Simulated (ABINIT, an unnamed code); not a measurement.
# SiC (Moissanite 3C): zone-centre phonons, part 3 of 4

Which modes does SiC (Moissanite 3C) have at the zone centre?

ABINIT 10.8.3; DFT PBEsol, scalar-relativistic, plane waves, PseudoDojo norm-conserving pseudopotentials.

So far, highest frequency (cm⁻¹): step 7 (dispersion) 957. The relaxed cell has a = 4.357 Å (conventional setting).

### 8. Density of states

Sums over the zone need many more wavevectors than were solved, so the interpolation is sampled on a dense mesh.

The input, anaddb.abi:

```
ddb_filepath "all_DDB"
output_file "anaddb.abo"
outdata_prefix "anaddb"
ifcflag 1
ngqpt 2 2 2
nqshft 1
q1shft 0.0 0.0 0.0
asr 1
chneut 1
dipdip 1
dipquad 0
quadquad 0
prtdos 2
ng2qpt 18 18 18
dosdeltae 4.5563e-06
ntemper 11
temperinc 100.0
tempermin 0.0
```

The run is started by

```
$ OMP_NUM_THREADS=1 anaddb anaddb.abi > anaddb.log
```

Numbers of over 12 decimals in the logs are rounded to 6 here.

anaddb.abo, the main output file:

```text
-outvars_anaddb: echo values of input variables ----------------------

 Flags :
     ifcflag         1
 Miscellaneous information :
         asr         1
 Interatomic Force Constants Inputs :
      dipdip         1
     dipquad         0
    quadquad         0
      ifcana         0
      ifcout         0
 Description of grid 1 :
        brav         1
       ngqpt         2         2         2
      nqshft         1
      q1shft
                     0.00000000E+00  0.00000000E+00  0.00000000E+00
 Phonon DOS information :
   dosdeltae  4.55630000E-06
    dossmear  4.55633525E-06
 Description of grid 2 (Fourier interp. or BZ sampling):
      ng2qpt        18        18        18
      ngrids         4
      q2shft         0.00000000E+00  0.00000000E+00  0.00000000E+00

================================================================================

 read the DDB information and perform some checks

  ==== Info on the Cryst% object ====
 Real(R)+Recip(G) space primitive vectors, cartesian coordinates (Bohr,Bohr^-1):
 R(1)=  0.0000000  4.1172364  4.1172364  G(1)= -0.1214407  0.1214407  0.1214407
 R(2)=  4.1172364  0.0000000  4.1172364  G(2)=  0.1214407 -0.1214407  0.1214407
 R(3)=  4.1172364  4.1172364  0.0000000  G(3)=  0.1214407  0.1214407 -0.1214407
 Unit cell volume ucvol=  1.3958778E+02 bohr^3
 Angles (23,13,12)=  6.00000000E+01  6.00000000E+01  6.00000000E+01 degrees
 Time-reversal symmetry is present
 Reduced atomic positions [iatom, xred, symbol]:
    1)    0.0000000  0.0000000  0.0000000  Si
    2)    0.2500000  0.2500000  0.2500000   C

 DDB file with 3 blocks has been read.

================================================================================

 Dielectric Tensor and Effective Charges

 anaddb : Zero the imaginary part of the Dynamical Matrix at Gamma,
   and impose the ASR on the effective charges

 The violation of the charge neutrality conditions
 by the effective charges is as follows :
    atom        electric field
 displacement     direction
       1               1       -0.008008        0.000000
       1               2        0.000000        0.000000
       1               3        0.000000        0.000000
       2               1        0.000000        0.000000
       2               2       -0.008008        0.000000
       2               3       -0.000000        0.000000
       3               1       -0.000000        0.000000
       3               2       -0.000000        0.000000
       3               3       -0.008008        0.000000

 Effective charge tensors after
 imposition of the charge neutrality (if requested by user),
 and eventual restriction to some part :
   atom    displacement
         1         1    2.705232E+00    2.218323E-17   -3.169897E-17
         1         2    2.218323E-17    2.705232E+00    3.179556E-17
         1         3   -2.218323E-17   -2.218323E-17    2.705232E+00
         2         1   -2.705232E+00   -2.218323E-17    3.169897E-17
         2         2   -2.218323E-17   -2.705232E+00   -3.179556E-17
         2         3    2.218323E-17    2.218323E-17   -2.705232E+00
 Now, the imaginary part of the dynamical matrix is zeroed

================================================================================

 Calculation of the interatomic forces

       Homogeneous q point set in the B.Z.
 Grid q points  :        8
  1)   0.00000000E+00  0.00000000E+00  0.00000000E+00
  2)   5.00000000E-01  0.00000000E+00  0.00000000E+00
  3)   0.00000000E+00  5.00000000E-01  0.00000000E+00
  4)   5.00000000E-01  5.00000000E-01  0.00000000E+00
  5)   0.00000000E+00  0.00000000E+00  5.00000000E-01
  6)   5.00000000E-01  0.00000000E+00  5.00000000E-01
  7)   0.00000000E+00  5.00000000E-01  5.00000000E-01
  8)   5.00000000E-01  5.00000000E-01  5.00000000E-01

 The interatomic forces have been obtained

================================================================================

 Calculation of phonon density of states

 Average speed of sound partial sums:     0.3639327935E-02 (at units)
-                                   =           7.9617 [km/s]

 Debye frequency from partial sums:     0.2734570063E-02 (Ha)
-                                 =     0.1799260667E+02 (THz)
-Debye temperature from partial sums:     0.8635089295E+03 (K)

 Average speed of sound partial sums:     0.3639327935E-02 (at units)
-                                   =           7.9617 [km/s]

 Debye frequency from partial sums:     0.2734570063E-02 (Ha)
-                                 =     0.1799260667E+02 (THz)
-Debye temperature from partial sums:     0.8635089295E+03 (K)

 Average speed of sound:     0.3769538520E-02 (at units)
-                      =           8.2466 [km/s]

 Debye frequency from DOS:     0.2832409547E-02 (Ha)
-                        =     0.1863635955E+02 (THz)
-Debye temperature from DOS:     0.8944041950E+03 (K)

-
```

Numbers from this step:

```yaml
share_of_modes_beyond_3i_cm_minus1_on_the_dense_interpolated_mesh: 0
```

The phonon density of states has structure finer than the step of the table below, so its rows give means over 50 cm⁻¹, whole bins alone (the curve runs from 0 to 1002 cm⁻¹). Peaks (cm⁻¹: height): 552.0: 0.0127, 762.0: 0.106, 804.0: 0.0252.

Tetrahedra. Phonon density of states against wavenumber; means over each step:

| wavenumber (cm⁻¹) | phonon density of states (1/cm⁻¹/cell) |
| --- | --- |
| 50 | 1.2e-4 |
| 100 | 6.0e-4 |
| 150 | 0.00154 |
| 200 | 0.00322 |
| 250 | 0.00736 |
| 300 | 0.0102 |
| 350 | 0.0101 |
| 400 | 0.00594 |
| 450 | 0.00546 |
| 500 | 0.00323 |
| 550 | 0.00944 |
| 600 | 0.00274 |
| 650 | 4.0e-6 |
| 700 | 0 |
| 750 | 0.0303 |
| 800 | 0.0193 |
| 850 | 0.00646 |
| 900 | 0.00329 |
| 950 | 9.6e-4 |

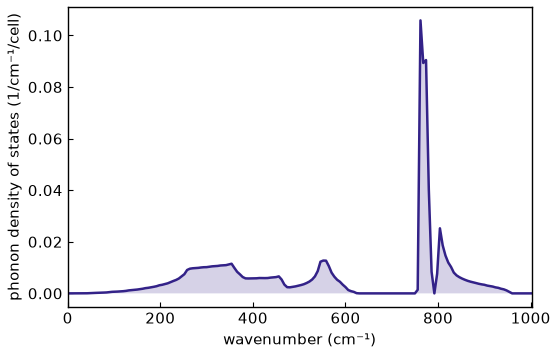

Phonon density of states against wavenumber.

### 9. A second program

A second program on the same cell, potentials, cutoff and meshes tests the implementation of the phonon response, not its convergence. Its field response is summed in its own way.

This step: DFT PBEsol, scalar-relativistic, plane waves, PseudoDojo norm-conserving pseudopotentials (unnamed code).

The input, input.yaml:

```yaml
crystal:
  lattice:
    - [0.0, 2.1787476496, 2.1787476496]
    - [2.1787476496, 0.0, 2.1787476496]
    - [2.1787476496, 2.1787476496, 0.0]
  atoms:
    - { symbol: Si, position: [0.0, 0.0, 0.0] }
    - { symbol: C, position: [0.25, 0.25, 0.25] }
kpoints:
  mp_grid: { grid: [10, 10, 10] }
hamiltonian:
  xc: pbesol
  pseudopotentials: { kind: nc, accuracy: standard }
scf:
  occupations: { method: fixed }
output:
  eigenvalues: true
basis:
  ecutwfc: 1006.821
phonons:
  method: dfpt
  dielectric: true
  rigid_motions: translations
  qmesh: [2, 2, 2]
  temperatures: { t_max: 1000, t_step: 50 }
  qpath:
    path:
      - [[0.0, 0.0, 0.0], [-0.5, -0.5, 0.0], [-0.375, -0.375, 0.25]]
      - [[-0.375, 0.0, 0.375], [0.0, 0.0, 0.0], [0.0, 0.0, 0.5], [-0.5, -0.25, 0.25], [-0.5, -0.5, 0.0]]
    npoints: 10
```

The run is started by

```
$ dft run input.yaml --threads 8 --pin off --max-ram 16384MiB --backend cpu --events-out ev --progress --plain --runs-dir out
```

The program printed:

```text
Warning: basis.ecutwfc = 1006.821 eV is below the records' recommended 1115.666836 eV, and the density's cutoff is lower with it unless basis.ecutrho_ratio is high enough to keep the records' density cutoff: compare with a run at a higher cutoff
Warning: phonons: the dynamical matrix that this run interpolates holds no multipole term above the dipole-dipole one, and a site of this crystal is no centre of inversion, so its interpolated transverse optical and acoustic branches and sound speeds can stay off near Gamma, and the density of states and the thermodynamics with them. What a run solves at a wave vector of phonons.qpoints, Gamma apart, where the deck admits one, is free of this, and under fd what a larger phonons.supercell samples
Engine: dft, aarch64-unknown-linux-gnu
Pseudopotentials: kind: nc
Pseudopotential: Si, nc, valence charge 4, recommended cutoff 489.804952 eV (normal), Si.nc.paw (PseudoDojo's, or run here from an input of PseudoDojo's; its table is named by hamiltonian.pseudopotentials.accuracy)
Pseudopotential: C, nc, valence charge 4, recommended cutoff 1115.666836 eV (normal), C.nc.paw (PseudoDojo's, or run here from an input of PseudoDojo's; its table is named by hamiltonian.pseudopotentials.accuracy)
Functional definition: PBEsol
  exchange = pbesol_x
  correlation = pbesol_c
Crystal: 2 atoms, lattice volume = 20.685 Å³
Basis set: ecut = 1006.821 eV, 1459 PW (Γ), exchange–correlation on 64×64×64 points (8 copies of the dense FFT grid, shifted against one another)
Bands: 8, of which v1, the nominal top of the filled ones, is band 4 counted from 1 (3 counted from 0)
Symmetry: 24 space group operations
k-points: 171 of 1000 (irreducible under 4 space group operations, time reversal used)
Non-local potential: Si, projectors of the file, l = 0: 2, l = 1: 2, l = 2: 2
Non-local potential: C, projectors of the file, l = 0: 2, l = 1: 2
Initial density: superposition of atomic densities (chi_scale 0.1, normalization cell, long waves kept (reshape's long-wave potential 0.00 eV rms))
Initial wavefunctions: pseudopotential atomic-orbital guess
Functional: x = pbesol(κ = 0.804, μ = 0.123457), c = pbesol(β = 0.046)
SCF iter   1: F=—  HF=-280.615003 eV  |F-HF|=—  |Δ(HF+E_count)|=         —  Δρ=1.38e-1  dr2=4.77e0  ethr=3.10e-3  ⟨swp⟩=4.7  Hψ=9763  notcnv=0  defer=320
preconditioner: auto → none  [insulator: Δε(μ)=3.220 eV  Ē_g=14.716 eV  n_scr=0 (ndim 8)  ℏωp=23.1 eV  f_vac=0.000  ε∞_Penn≈3.5]
SCF iter   2: F=—  HF=-279.164472 eV  |F-HF|=—  |Δ(HF+E_count)|=    1.45e0  Δρ=4.77e-2  dr2=2.97e-1  ethr=3.10e-3  ⟨swp⟩=3.1  Hψ=4455  notcnv=0  defer=324
SCF iter   3: F=—  HF=-279.085586 eV  |F-HF|=—  |Δ(HF+E_count)|=   7.89e-2  Δρ=1.86e-2  dr2=3.63e-2  ethr=3.10e-3  ⟨swp⟩=2.8  Hψ=2591  notcnv=0  defer=325
SCF iter   4: F=—  HF=-279.079074 eV  |F-HF|=—  |Δ(HF+E_count)|=   6.51e-3  Δρ=1.14e-3  dr2=1.46e-4  ethr=4.53e-4  ⟨swp⟩=1.7  Hψ=1540  notcnv=0  defer=325
SCF iter   5: F=—  HF=-279.079135 eV  |F-HF|=—  |Δ(HF+E_count)|=   6.10e-5  Δρ=1.87e-4  dr2=2.66e-6  ethr=1.82e-6  ⟨swp⟩=2.4  Hψ=2235  notcnv=0  defer=330
SCF iter   6: F=—  HF=-279.079137 eV  |F-HF|=—  |Δ(HF+E_count)|=   1.49e-6  Δρ=2.95e-5  dr2=1.01e-7  ethr=3.33e-8  ⟨swp⟩=2.2  Hψ=2038  notcnv=0  defer=3
SCF iter   7: F=—  HF=-279.079136 eV  |F-HF|=—  |Δ(HF+E_count)|=   4.23e-7  Δρ=2.96e-6  dr2=1.03e-9  ethr=1.27e-9  ⟨swp⟩=1.5  Hψ=1584  notcnv=0
SCF iter   8: F=-279.079136 eV  HF=-279.079136 eV  |F-HF|=2.22e-12  |Δ(HF+E_count)|=  6.42e-12  Δρ=3.25e-7  dr2=8.56e-12  ethr=1.25e-12  ⟨swp⟩=8.1  Hψ=8669  notcnv=0
SCF 1 converged in 8 iterations: F = -279.079136 eV  dr2 = 8.56e-12
NSCF: frozen V_eff on 2 k-points
DFPT response loops at Γ: preconditioner auto → none (the input reference at scf.mixing.eps_inf says where Resta's filter doesn't serve); β = 0.50; Broyden in place of MSR1
── the response to a field inside a basis, on 10×10×10 k-points: an SCF that follows is theirs, and a resumed run solves both again ──
Bands: 5, of which v1, the nominal top of the filled ones, is band 4 counted from 1 (3 counted from 0)
k-points: 110 of 1000 (irreducible under 6 space group operations, time reversal used)
Initial density: handed on by an earlier stage of this run
Initial wavefunctions: pseudopotential atomic-orbital guess (no wavefunctions were taken with the density)
Eigensolver: Dense (110 Hₖ)
SCF iter   1: F=—  HF=-279.080138 eV  |F-HF|=—  |Δ(HF+E_count)|=         —  Δρ=3.05e-4  dr2=1.43e-6  ethr=1.00e-1
preconditioner: auto → none  [insulator: Δε(μ)=1.469 eV  Ē_g=10.628 eV  n_scr=0 (ndim 8)  ℏωp=23.1 eV  f_vac=0.000  ε∞_Penn≈5.7]
SCF iter   2: F=—  HF=-279.080141 eV  |F-HF|=—  |Δ(HF+E_count)|=   3.09e-6  Δρ=1.56e-4  dr2=3.56e-7  ethr=1.78e-8
SCF iter   3: F=-279.080142 eV  HF=-279.080142 eV  |F-HF|=3.63e-8  |Δ(HF+E_count)|=   1.11e-6  Δρ=2.61e-5  dr2=7.40e-8  ethr=4.44e-9
SCF 1 converged in 3 iterations: F = -279.080142 eV  dr2 = 7.40e-8
DFPT response loops at Γ: mixed as the last ones told, above
NSCF: frozen V_eff on 47 k-points
NSCF: frozen V_eff on 564 k-points
DFPT response loops at q = (0, 0, -0.5) (fractional): preconditioner auto → Resta (q_TF=auto, 2.329 Å⁻¹)  ε∞=7.0 (no band partly filled); β = 1.00, the filter's whole step (`scf.mixing.beta` (0.50) is not read by the response loops at its default; to damp them type it under 1.00, their step now; it binds the ground state too); Broyden in place of MSR1
NSCF: frozen V_eff on 342 k-points
DFPT response loops at q = (0, -0.5, -0.5) (fractional): mixed as the last ones told, above
SCF converged after 8 iterations
Free energy (F): -279.079136 eV
Harris-Foulkes:  -279.079136 eV  (|F-HF|=2.22e-12)
Internal energy: -279.079136 eV  (E = F + TS)
E sigma→0 (E₀):  -279.079136 eV
Fermi energy:    9.443797 eV
--- Per-component energies (eV) ---
  E_band       = 28.190230
  E_kinetic    = 159.696280
  E_local      = -91.168022  (includes V_loc(G=0)·N_el)
  E_nonlocal   = 8.167831
  E_hartree    = 31.179905
  E_xc         = -102.138364
  E_vxc        = -110.865651  (∫ρ·V_xc dr)
  E_ewald      = -284.816765
  E_smearing   = -0.000000  (= −TS)
  E_closure    = -0.000000  (closes the sum)
  Σ components = -279.079136   (vs F -279.079136, Δ=0.00e0)
--- Band table (eV; the first three rows and the last of 171) ---
  k-point 0: bands = ["-5.9938", "9.4438", "9.4438", "9.4438", "15.6211", "16.6823", "16.6823", "16.6823"]
  k-point 1: bands = ["-5.7977", "8.4258", "9.3084", "9.3084", "15.8751", "16.9261", "16.9261", "16.9619"]
  k-point 2: bands = ["-5.2178", "6.2914", "8.9983", "8.9983", "15.5770", "17.2834", "17.2834", "18.1586"]
  k-point 170: bands = ["-0.9515", "2.3121", "4.2143", "5.5373", "14.5073", "17.8454", "19.2480", "20.0903"]
--- Phonons (Γ-DFPT): 2 representative perturbations + reference, on 171 of 1000 k-points (Σ response iterations 6) ---
  k mesh reduced under 4 symmetry operations, with k and −k counted as one. Each operation leaves every solved perturbation unchanged. A smaller set is not considered because the run solves the response to a homogeneous field
  ASR residual: 1.933e-5 → 0.000e0 eV/Å²; symmetrization residual: 1.567e-7 eV/Å²
  ASR residual per site (eV/Å²): 1.93e-5 1.66e-5
  Γ frequencies (cm⁻¹): 0.00 0.00 0.00 788.66 788.66 788.66
  ε∞ (high-frequency dielectric tensor):
        7.016439     0.000000     0.000000
        0.000000     7.016439     0.000000
        0.000000     0.000000     7.016439
  ε⁰ (static dielectric tensor: ions relaxed, cell fixed):
       10.339425     0.000000     0.000000
        0.000000    10.339425     0.000000
        0.000000     0.000000    10.339425
  ε⁰ − ε∞ (ionic part):
        3.322986     0.000000     0.000000
        0.000000     3.322986     0.000000
        0.000000     0.000000     3.322986
  softest optical mode at Γ: 788.66 cm⁻¹; the repairs (sum rule, projections) moved no ω² at Γ by more than (0.63 cm⁻¹)²
  Born effective charges Z* (e; rows j = field, columns β = displacement):
    site 0:
         2.70362    0.00000    0.00000
         0.00000    2.70362    0.00000
         0.00000    0.00000    2.70362
    site 1:
        -2.70362   -0.00000   -0.00000
        -0.00000   -2.70362   -0.00000
        -0.00000   -0.00000   -2.70362
  Z* charge neutrality: 4.345e-4 e pre-enforcement
  solved inside a basis spanned on kpoints, on 10×10×10 k-points, its susceptibility summed on 14×14×14: ε∞ is read to err by 2.0e-2, Z* by 9.0e-3 e (field_mesh: kpoints solves on kpoints); Z* is corrected for what the basis lacks
  optical modes at Γ without the LO–TO term, one row a degenerate level:
      ω (cm⁻¹)  modes    IR ((D/Å)²/amu)
        788.66      3            60.1344
  optical modes at Γ + LO–TO along q̂ = [1.0000, 0.0000, 0.0000]:
      ω (cm⁻¹)  modes    IR ((D/Å)²/amu)
        788.66      2            40.0896
        957.37      1            20.0448
  optical modes at Γ + LO–TO along q̂ = [0.0000, 1.0000, 0.0000]:
      ω (cm⁻¹)  modes    IR ((D/Å)²/amu)
        788.66      2            40.0896
        957.37      1            20.0448
  optical modes at Γ + LO–TO along q̂ = [0.0000, 0.0000, 1.0000]:
      ω (cm⁻¹)  modes    IR ((D/Å)²/amu)
        788.66      2            40.0896
        957.37      1            20.0448
--- Phonons (arbitrary-q DFPT): 3 irreducible q on the 2×2×2 mesh ---
  q = [0.0000, 0.0000, 0.0000] (star 1, of the zone-centre solve; hermiticity 1.63e-8, symmetrization 7.38e-16): 0.00 0.00 0.00 788.66 788.66 788.66
  q = [0.0000, 0.0000, -0.5000] (star 4, 2 solved perturbations on 282 of 1000 k-point pairs; hermiticity 3.75e-7, symmetrization 1.88e-7): 255.19 255.19 606.74 763.54 763.54 825.85
  q = [0.0000, -0.5000, -0.5000] (star 3, 4 solved perturbations in 546 linear systems a pass and spin channel, the states on 171 of 1000 k-point pairs; hermiticity 3.63e-8, symmetrization 4.19e-10): 358.13 358.13 626.85 758.79 758.79 814.77
  sum rule: each row above includes the acoustic sum rule's correction from the zone centre's row sums; it moved no ω² by more than (0.61 cm⁻¹)²
  mesh force constants: q→R imaginary residual 9.68e-18; ASR residual 1.933e-5 → 0.000e0 eV/Å²; symmetrization residual 7.105e-15 eV/Å²
  interpolated dispersion: 63 rows × 6 modes
  density of states and harmonic sums: on the 24×24×24 q-mesh, interpolated from the force constants of a 2×2×2 supercell (with the dipole–dipole term)
  largest difference from the sums on the solved wave vectors: F 3.17e-2 eV, S 6.45e-5 and C_V 3.18e-5 eV/K
  zero-point energy: 0.217768 eV/cell   skipped modes (ω ≤ 0): 3   left out of the sums: 3.62e-5 of the cell's modes: C_V's classical limit lies that fraction below 3 k_B per atom; for a crystal, a wire or a layer, F and S can be off by more, and a phonons.interpolated_qmesh denser along its periods is the remedy for the sampling
```

Wall time 23 s (8 threads); peak memory 0.73 GiB.

This step gave:

```yaml
gap_on_the_k_mesh: 1.239 eV
sum_rule_residual_before_enforcement: 1.93e-5 eV/Å²
miss_of_the_charge_sum_rule: 4.34e-4 e
estimated_error_of_the_dielectric_tensor: 0.02015
estimated_error_of_the_born_charges: 0.008958 e
mean_high_frequency_dielectric_constant: 7.016
largest_born_charge_in_size_third_of_the_trace: 2.704 e
mean_static_dielectric_constant: 10.34
highest_mode_moved_by_the_lo_to_term: 957.4 cm⁻¹
```

(Part 3 of 4 ends here.)

[Host names and launcher messages were left out of these logs when they were recorded.]

[Logs are printed without paths, hosts, clocks, repeated set-up lines and the standing remarks that a program may print on its own settings, such as how far it seeks lower states.]

[Hosts, paths, dates, database ids (printed as entryN), source tags and the programs' standing remarks are cut or masked in the printed files.]
